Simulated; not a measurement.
# The crystal structure of MnCl₂

MnCl₂ in the monoclinic space group C2/m; a = 6.297 Å, b = 3.648 Å, c = 6.197 Å and β = 109.9°. This is the relaxed structure, by PBE with D3(BJ) dispersion.

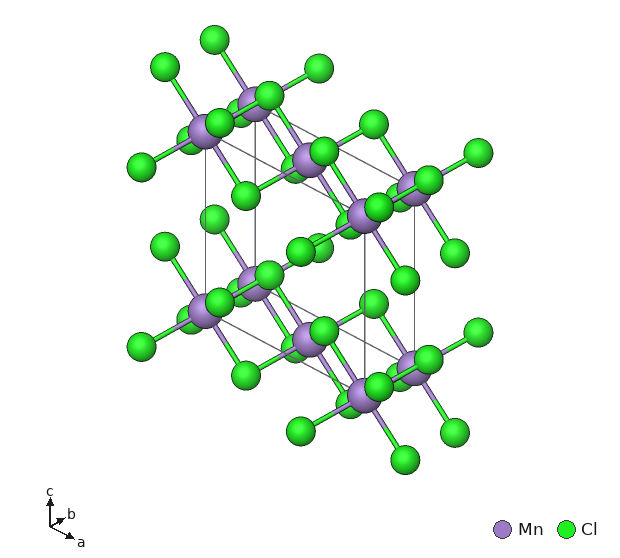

Thin lines mark the conventional cell. Atoms beyond the cell are drawn where they complete the neighbours of those inside.

## Exercises

1. How many Cl atoms surround each Mn, and how are they arranged?
2. And seen from Cl: to which atoms is it bound?
3. Which formula do these two numbers give?

## Answers

1. Six Cl, at the corners of an octahedron, 2.52–2.53 Å away.
2. To three Mn.
3. Each Mn has 6 bonds to Cl and each Cl has 3 to Mn, so there are 6/3 = 2 Cl for each Mn: MnCl₂.

The run (cell relaxation, PBE+D3(BJ), spin-polarised, MnCl2, 6 atoms, k-mesh 4×6×6, cutoff 420 eV) took 50 s on 4 threads of Arm Neoverse V1, shared host.
